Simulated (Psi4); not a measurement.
**CHFO (formyl fluoride) at PBE0/def2-TZVPP**

What is the vertical ionisation energy of CHFO (formyl fluoride) at PBE0/def2-TZVPP? 

The calculation is run with Psi4 1.11.

1 further run of the same task is left out (set aside as unsound or not needed).

**The experiment to reproduce.**

NIST CCCBDB quotes, for the gas: dipole moment 2.02 D.

How close the calculation comes is told below.

## 1. The molecule

The species is CHFO (4 atoms), meant as a singlet with charge 0. As SMILES, `O=CF`. Geometry: relaxed at PBE0-D4/def2-TZVP.

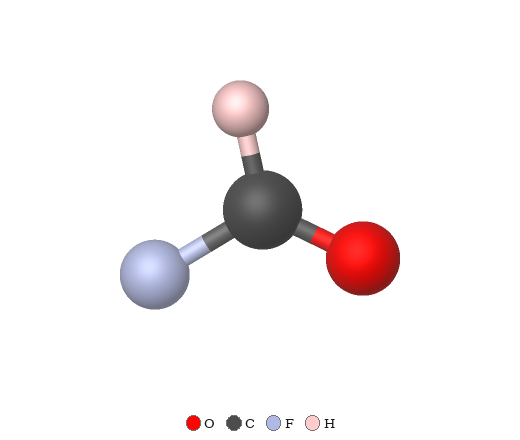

Viewed from a chosen angle; oxygen red, carbon dark grey, fluorine light blue, hydrogen pink.

## 2. A single-point energy at PBE0/def2-TZVPP

Contents of job.dat:

```
memory 2200 mb

molecule {
  O     -0.889340     0.201180     0.827740
  C     -0.046400     0.067520     0.021620
  F      0.585200    -1.091810    -0.181820
  H      0.350540     0.823120    -0.667550
  units angstrom
  symmetry c1
  no_reorient
  no_com
}

set {
  puream               true
  e_convergence        1e-09
  d_convergence        1e-08
  scf_type             pk
  dft_radial_points    99
  dft_spherical_points 590
}

e, wfn = energy("pbe0/def2-TZVPP", return_wfn=True)
```

The run is started by

```bash
$ psi4 -i job.dat -o job.out -n 1
```

job.out:

```text
[...]
  Running in c1 symmetry.
[...]
  Nuclear repulsion =   67.665503781209750
[...]
  Multiplicity = 1
[...]
  Nalpha       = 12
  Nbeta        = 12
[...]
    Number of basis functions: 107
[...]
   @RKS iter   1:  -213.52991197359410   -3.10334e-01   5.37720e-03 DIIS/ADIIS
[...]
   @RKS iter  11:  -213.64386564012801   -1.08002e-12   1.86937e-09 DIIS
[...]
    Orbital Energies [Eh]
    ---------------------
    Doubly Occupied:
       1A    -24.815060     2A    -19.244982     3A    -10.400673
       4A     -1.302212     5A     -1.128008     6A     -0.691947
       7A     -0.595893     8A     -0.534427     9A     -0.527868
      10A     -0.442947    11A     -0.416028    12A     -0.349951
[...]
  @RKS Final Energy:  -213.64386564012801
   => Energetics <=
    Nuclear Repulsion Energy =             67.6655037812097504
    One-Electron Energy =                -428.4108326912779035
    Two-Electron Energy =                 165.7638668127739550
    DFT Exchange-Correlation Energy =     -18.6624035428337898
    Empirical Dispersion Energy =           0.0000000000000000
    VV10 Nonlocal Energy =                  0.0000000000000000
    Total Energy =                       -213.6438656401280127
[...]
 Multipole Moments:
 ------------------------------------------------------------------------------------
     Multipole            Electronic (a.u.)      Nuclear  (a.u.)        Total (a.u.)
 ------------------------------------------------------------------------------------
 L = 1.  Multiply by 2.5417464519 to convert [e a0] to [Debye]
 Dipole X            :          3.7794642           -3.3557379            0.4237263
 Dipole Y            :         13.6036380          -13.2065589            0.3970791
 Dipole Z            :         -8.9857536            8.4049538           -0.5807998
 Magnitude           :                                                    0.8213064
[...]
```

Run time: 11 s. Hardware: 1 thread of Intel Xeon 6975P-C (Granite Rapids), shared host; peak memory 0.78 GiB.

## 3. The doublet cation, same level

Contents of input.json:

```json
{
 "schema_name": "qcschema_input",
 "schema_version": 1,
 "molecule": {
  "schema_name": "qcschema_molecule",
  "schema_version": 2,
  "symbols": ["O", "C", "F", "H"],
  "geometry": [-1.68060903, 0.3801751, 1.5642019, -0.08768329, 0.12759431, 0.04085588, 1.10586773, -2.06322188, -0.34359, 0.6624246, 1.55547137, -1.26148667],
  "molecular_charge": 1,
  "molecular_multiplicity": 2,
  "fix_symmetry": "c1"
 },
 "driver": "energy",
 "model": {
  "method": "pbe0",
  "basis": "def2-TZVPP"
 },
 "keywords": {
  "reference": "uks",
  "puream": true,
  "e_convergence": 1e-09,
  "d_convergence": 1e-08,
  "scf_type": "pk",
  "dft_radial_points": 99,
  "dft_spherical_points": 590,
  "maxiter": 100,
  "scf_properties": ["WIBERG_LOWDIN_INDICES", "MAYER_INDICES", "DIPOLE"]
 }
}
```

The run is started by

```bash
$ psi4 --qcschema input.json -n 1 --memory 2200MB
```

stdout:

```text
[...]
  Running in c1 symmetry.
[...]
  Nuclear repulsion =   67.665503844173571
[...]
  Multiplicity = 2
[...]
  Nalpha       = 12
  Nbeta        = 11
[...]
    Number of basis functions: 107
[...]
   @UKS iter   1:  -213.14944377092226    7.01339e-02   2.51720e-03 ADIIS/DIIS
[...]
   @UKS iter  15:  -213.18570916155917   -1.36424e-12   6.34712e-09 DIIS
[...]
   @S^2 Observed:                7.572798027E-01
[...]
    Orbital Energies [Eh]
    ---------------------
    Alpha Occupied:
       1A    -25.152522     2A    -19.715140     3A    -10.760992
       4A     -1.636139     5A     -1.556846     6A     -1.029072
       7A     -0.959687     8A     -0.918058     9A     -0.877554
      10A     -0.794717    11A     -0.778169    12A     -0.760397
    Alpha Virtual:
      13A     -0.374058    14A     -0.185999    15A     -0.153884
      16A     -0.124092    17A     -0.037628    18A     -0.017186
      19A      0.031882    20A      0.130061    21A      0.142880
      22A      0.181535    23A      0.212464    24A      0.225724
      25A      0.275995    26A      0.320869    27A      0.375171
[...]
  @UKS Final Energy:  -213.18570916155917
   => Energetics <=
    Nuclear Repulsion Energy =             67.6655038441735712
    One-Electron Energy =                -419.7435159533542333
    Two-Electron Energy =                 157.2532526544671043
    DFT Exchange-Correlation Energy =     -18.3609497068455916
    Empirical Dispersion Energy =           0.0000000000000000
    VV10 Nonlocal Energy =                  0.0000000000000000
    Total Energy =                       -213.1857091615591742
[...]
 Multipole Moments:
 ------------------------------------------------------------------------------------
     Multipole            Electronic (a.u.)      Nuclear  (a.u.)        Total (a.u.)
 ------------------------------------------------------------------------------------
 L = 1.  Multiply by 2.5417464519 to convert [e a0] to [Debye]
 Dipole X            :          0.2140105           -0.2277781           -0.0137676
 Dipole Y            :         -0.7508636            1.8022228            1.0513592
 Dipole Z            :          0.0664759           -0.4500990           -0.3836231
 Magnitude           :                                                    1.1192464
[...]
```

The result, in JSON:

```text
{
 "driver": "energy",
 "model": {
  "method": "pbe0",
  "basis": "def2-TZVPP"
 },
 "success": true,
 "return_result": -213.18570916155917,
 "properties": {
  "calcinfo_nbasis": 107,
  "calcinfo_nmo": 107,
  "calcinfo_nalpha": 12,
  "calcinfo_nbeta": 11,
  "calcinfo_natom": 4,
  "nuclear_repulsion_energy": 67.66550384417357,
  "return_energy": -213.18570916155917,
  "scf_one_electron_energy": -419.74351595335423,
  "scf_two_electron_energy": 157.2532526544671,
  "scf_xc_energy": -18.36094970684559,
  "scf_dipole_moment": [-0.013767640830649186, 1.0513592436895869, -0.38362305138661823],
  "scf_total_energy": -213.18570916155917,
  "scf_iterations": 15
 }
}
```

Run time: 17 s. Hardware: 1 thread of Intel Xeon 6975P-C (Granite Rapids), shared host; peak memory 0.78 GiB.

## 4. What came out

Level: PBE0/def2-TZVPP.

| quantity | value |
| --- | --- |
| singlet CHFO: total energy | -213.64387 Eh |
| singlet CHFO: dipole moment | 2.09 D |
| singlet CHFO: HOMO energy | -9.52 eV |
| singlet CHFO: LUMO energy | -0.89 eV |
| singlet CHFO: HOMO–LUMO gap | 8.64 eV |
| doublet cation: total energy | -213.18571 Eh |
| doublet cation: HOMO energy (highest over α and β) | -20.64 eV |
| doublet cation: LUMO energy (lowest over α and β) | -15.39 eV |
| doublet cation: ⟨S²⟩ | 0.757 |
| vertical ionisation energy (to the doublet cation) | 12.467 eV |

What this shows: The vertical ionisation energy comes to 12.47 eV (1203 kJ/mol). The negative HOMO energy of the first species, 9.52 eV, lies 2.94 eV below that difference. At PBE0/def2-TZVPP: The measured dipole moment is 2.02 D (NIST CCCBDB); the computed value is 0.07 D (3 %) too high.
